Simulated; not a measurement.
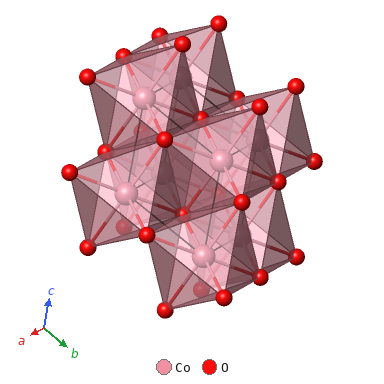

System: CoO, space group I4/mmm (No. 139). The picture shows the cell.

Starting cell:
```xyz
2
Lattice="-1.5080 1.5080 2.1073 1.5080 -1.5080 2.1073 1.5080 1.5080 -2.1073" Properties=species:S:1:pos:R:3 pbc="T T T"
Co    0.0000    0.0000    0.0000
O     0.0000    0.0000    2.1073
```

One of the inputs:
```
crystal:
  lattice:
    - [-1.5080004431, 1.5080004431, 2.1072503604]
    - [3.0160008862, -3.0160008862, 4.2145007208]
    - [1.5080004431, 1.5080004431, -2.1072503604]
  atoms:
    - { symbol: Co, position: [0.0, 0.0, 0.0], spin: 3.0 }
    - { symbol: O, position: [0.5, 0.25, 0.0] }
    - { symbol: Co, position: [0.0, 0.5, 0.0], spin: -3.0 }
    - { symbol: O, position: [0.5, 0.75, 0.0] }
basis:
  ecutwfc: 420
  ecutrho_ratio: 4
kpoints:
  mp_grid: { grid: [16, 8, 16] }
hamiltonian:
  xc: pbe
scf:
  occupations: { method: gaussian, width: 0.05 }
output:
  forces: true
  stress: true
  eigenvalues: true
  populations: true
magnetization:
  spin_polarized: true
```

Run as:
```bash
dft run input.yaml --threads 4 --pin off --max-ram 9216MiB --backend cpu --events-out ev --progress --plain --runs-dir out
```

Method: plane-wave density functional theory, PAW datasets, Gaussian smearing 0.05 eV: magnetic starts at the geometry given; energies counted from the first row's state on a like mesh; signs (u up, d down) over the magnetic atoms in order; propagation vectors in reciprocal vectors of the given cell. Level: PBE, collinear spin.

| setting | value |
| --- | --- |
| PAW set | soft_2 |
| wave cutoff | 420 eV |
| k mesh of first row | 16×16×16 |

Key: 1 = ferromagnetic (signs u); 2 = no spin polarisation; 3 = antiferromagnetic, doubled cell, propagation vector 0, 1/2, 0 (signs ud); 4 = small parallel starting moments (signs u).

Describe the result: the energy relative to the first start of each magnetic start.

Among these starts the lowest is no. 3, at −72 meV/atom; the next, no. 1, is 72 meV/atom higher.

| magnetic start | energy relative to the first start (meV/atom) | largest moment (μB) | pressure (GPa) |
| --- | --- | --- | --- |
| no. 1 | 0 | 2.498 | 0.10 |
| no. 2 | 239 | 0.000 | −18.42 |
| no. 3 | −72 | 2.368 | −2.14 |
| no. 4 | 0 | 2.498 | 0.10 |

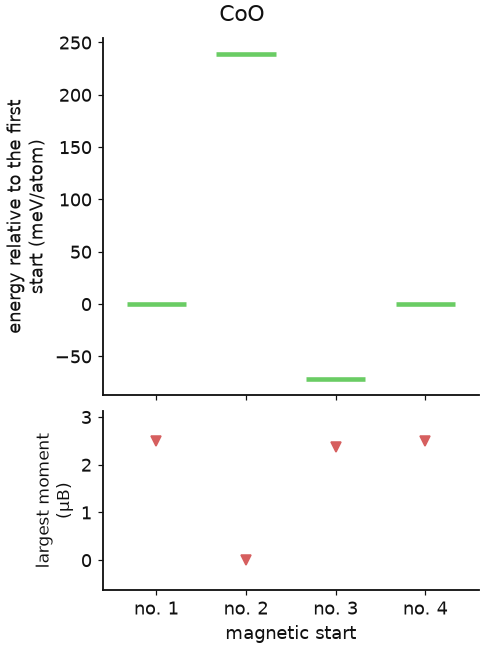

Run times: 4 of the runs behind this (PBE single point; inputs of 2 to 4 atoms) needed 1.3 to 50 s of wall time each, on 4 threads of Arm Neoverse V2. The hosts were shared, so the times are rough. The program was a development build.
